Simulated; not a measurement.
# Relaxation around an O interstitial in LiMgVO₄

An O interstitial in LiMgVO₄, a crystal with space group Cmcm: neutral, in a supercell of 57 atoms whose total spin moment was set to 2 μB. The atoms were relaxed with PBEsol.

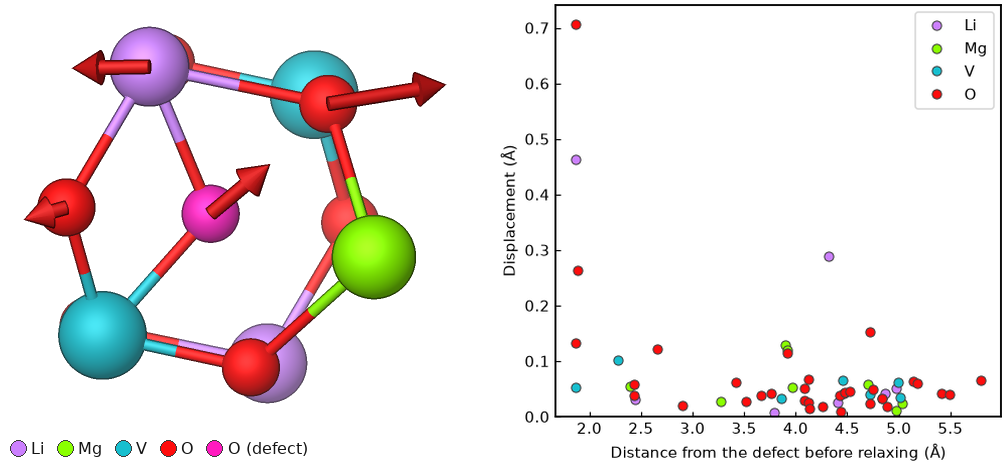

Left: the surroundings of the defect before relaxing, with arrows 2 times as long as the displacements. Right: how far each other atom moves.

The nearest neighbours of the O atom are one V, three O and one Li. Their distance from it grows from 1.87 to 2.18 Å on average. One V, one Mg and one O from farther out come as near as that, 2.02–2.46 Å away. O itself leaves the site's centre by 0.46 Å. The largest displacement of another atom is 0.71 Å; beyond 4.2 Å, half the shortest distance between a defect and its periodic image, no atom moves by more than 0.29 Å.

Run time: 2 min on 4 threads of Intel Xeon 6975P-C (Granite Rapids), shared host (relaxation of atoms, PBEsol, spin-polarised, Li8Mg8V8O33, 57 atoms, k-mesh 1×1×1, cutoff 420 eV).
